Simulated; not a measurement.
# The crystal structure of Cs₃Sb₂I₉

Cs₃Sb₂I₉ in the trigonal space group P3̄m1, with a = 8.665 Å and c = 10.648 Å. Cell and atoms were relaxed with PBE.

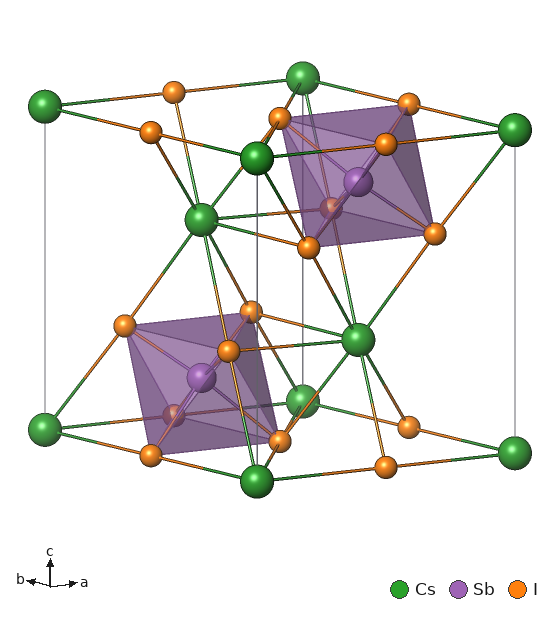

The Sb atoms sit inside the shaded polyhedra. The frame is the conventional cell.

Each Cs has twelve I neighbours, 4.28–4.37 Å away, at the corners of a cuboctahedron. Each Sb has six I neighbours, three at 2.92 Å and three at 3.18 Å, at the corners of a distorted octahedron. The CsI₁₂ cuboctahedra share faces and corners with one another. The SbI₆ octahedra share corners with one another. Taken together, the bonds run through the whole crystal in three dimensions.

The conventional cell holds 1 formula unit in 692.5 Å³, which makes a density of 4.28 g/cm³. The relaxed cell's volume is 8.2 % larger than the measured one.

Cost of the run (cell relaxation, PBE, Cs3Sb2I9, 14 atoms, k-mesh 4×4×3, cutoff 420 eV): 64 s of wall time on 4 threads of Arm Neoverse V1, shared host.
